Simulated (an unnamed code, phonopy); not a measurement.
## Pt: B_T against temperature, fitted and tested on a withheld row

System: Pt, 1 Pt in the cell, space group Fm-3m. Cell as run: a = 2.770, b = 2.770, c = 2.770 Å, angles 60.0, 60.0, 60.0°, 1 atoms. From the study “Grüneisen parameters and expansion of Pt (Fm-3m)”.

Method: DFT PBEsol, scalar-relativistic, plane waves, PAW; PAW set soft_1 (unnamed code). Settings shared by all rows: cutoff 420 eV.

Phonopy-qha, vinet fit of F(V) at each temperature; no electronic free energy.

The table, with one value held back:

| temperature (K) | B_T (GPa) |
| --- | --- |
| 100 | 282.70 |
| 150 | 280.19 |
| 200 | 277.58 |
| 250 | 274.92 |
| 300 | 272.23 |
| 350 | 269.50 |
| 400 | 266.73 |
| 450 | 263.93 |
| 500 | 261.10 |
| 550 | 258.24 |
| 600 | 255.34 |
| 650 | 252.41 |
| 700 | 249.45 |
| 750 | 246.45 |
| 800 | 243.42 |
| 850 | 240.35 |
| 900 | 237.25 |
| 950 | 234.12 |
| 1000 | 230.95 |
| 1050 | 227.74 |
| 1100 | ? |
| 1150 | 221.21 |
| 1200 | 217.88 |

Fit the rows given and predict the B_T at temperature = 1100 K.

**Law.** Once most modes are excited, both the growth of the volume and the vibrations' own part of the curvature go almost in proportion to T, so B_T is close to a straight line. Only rows from 300 K up are used. In symbols, B_T = c0 + c1 τ, τ = T/100 K, with B_T in GPa.

**Fit.** Least squares on 18 rows: the means are 7.30556 for τ and 247.128 for the value; the sums about the means are Sxx = 129.569 and Sxy = -780.738. So c1 = Sxy/Sxx = -6.0256 and c0 = 247.128 − c1 × 7.30556 = 291.148.

| temperature (K) | τ | computed | fit | computed − fit |
| --- | --- | --- | --- | --- |
| 300 | 3 | 272.23 | 273.071 | -0.841 |
| 350 | 3.5 | 269.50 | 270.058 | -0.558 |
| 400 | 4 | 266.73 | 267.046 | -0.316 |
| 450 | 4.5 | 263.93 | 264.033 | -0.103 |
| 500 | 5 | 261.10 | 261.020 | 0.080 |
| 550 | 5.5 | 258.24 | 258.007 | 0.233 |
| 600 | 6 | 255.34 | 254.994 | 0.346 |
| 650 | 6.5 | 252.41 | 251.982 | 0.428 |
| 700 | 7 | 249.45 | 248.969 | 0.481 |
| 750 | 7.5 | 246.45 | 245.956 | 0.494 |
| 800 | 8 | 243.42 | 242.943 | 0.477 |
| 850 | 8.5 | 240.35 | 239.930 | 0.420 |
| 900 | 9 | 237.25 | 236.918 | 0.332 |
| 950 | 9.5 | 234.12 | 233.905 | 0.215 |
| 1000 | 10 | 230.95 | 230.892 | 0.058 |
| 1050 | 10.5 | 227.74 | 227.879 | -0.139 |
| 1150 | 11.5 | 221.21 | 221.854 | -0.644 |
| 1200 | 12 | 217.88 | 218.841 | -0.961 |

The modulus falls by 6.03 GPa for each 100 K, 2.2 % of its value at 300 K.

**Prediction.** At temperature = 1100 K, τ = 11, so the law predicts 224.866 GPa. The computed value is 224.49 GPa, 0.376 below the prediction (0.2 % of it). The row lies between fitted rows, so this is an interpolation. The miss is about equal to the rms residual of the fit, 0.465.

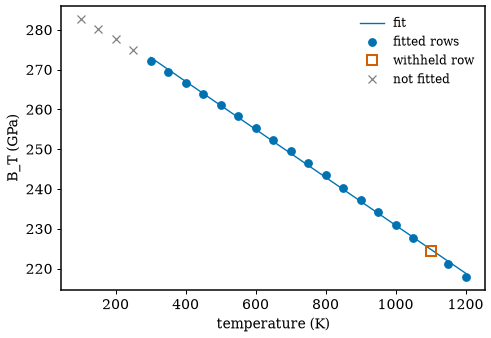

The rows, the fitted law and the withheld row.

Wall times in the study that this comes from, which may hold more runs than are used here (unnamed code, PBEsol, Pt, 1 atom, cutoff 420 eV), all on 8 threads of Arm Neoverse V2, shared host:

| run | k-mesh | q-mesh | runs | wall time |
| --- | --- | --- | --- | --- |
| SCF | 8×8×8 | – | 1 | 0.79 s |
| cell relaxation | 18×18×18 | – | 1 | 1.6 s |
| cell relaxation | 20×20×20 | – | 1 | 1.7 s |
| DFPT phonons | 20×20×20 | 4×4×4 | 6 | 72 to 78 s each |
| SCF | 20×20×20 | – | 5 | 0.55 to 1.1 s each |

[Hosts, paths, dates, database ids (printed as entryN), source tags and the programs' standing remarks are cut or masked in the printed files.]

[A step with changed settings may run another functional than the one named; its input shows which.]

[Pressures of single members of a volume series are the stress at the run's cutoff; with an incomplete basis they can lie off −dE/dV of the same runs, and they are not shown converged.]
